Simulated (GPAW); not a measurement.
# Energy loss in MgTe at growing momentum

MgTe (space group F4̄3m, No. 216), a = 6.464 Å. GPAW computed the loss function with LDA in the random-phase approximation, with local fields, on 16 × 16 × 16 k-points and with Lorentzian lines of 0.20 eV full width. Each curve belongs to one momentum that the fast electron hands over, and is widened by a Gaussian of 0.8 eV, much as a spectrometer would do.

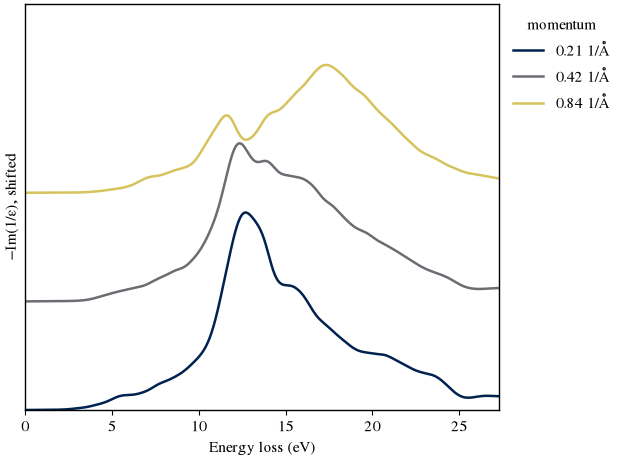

| momentum (1/Å) | highest point (eV) | its height |
| --- | --- | --- |
| 0.21 | 12.7 | 2.15 |
| 0.42 | 12.4 | 1.72 |
| 0.84 | 17.4 | 1.39 |

The highest point moves up with momentum, from 12.7 to 17.4 eV. Such a step can come from weight that passes from one maximum to another, rather than from one excitation that shifts. The momentum points along a body diagonal of the cube.

This is not the usual form of MgTe, which has the space group P6₃mc.

Measured cost of this study's runs, whether or not they are used above (GPAW, LDA, MgTe, 2 atoms, cutoff 450 eV), all on 1 thread of Arm Neoverse V2, shared host:

| run | k-mesh | local-field cutoff | wall time |
| --- | --- | --- | --- |
| SCF | 6×6×6 | – | 4.6 s |
| states at fixed density | 16×16×16 | – | 3.6 min |
| loss spectrum | 16×16×16 | 50 eV | 2.2 min |

Each time is that of one step. Some steps read the files of earlier runs, which need not all be listed here.
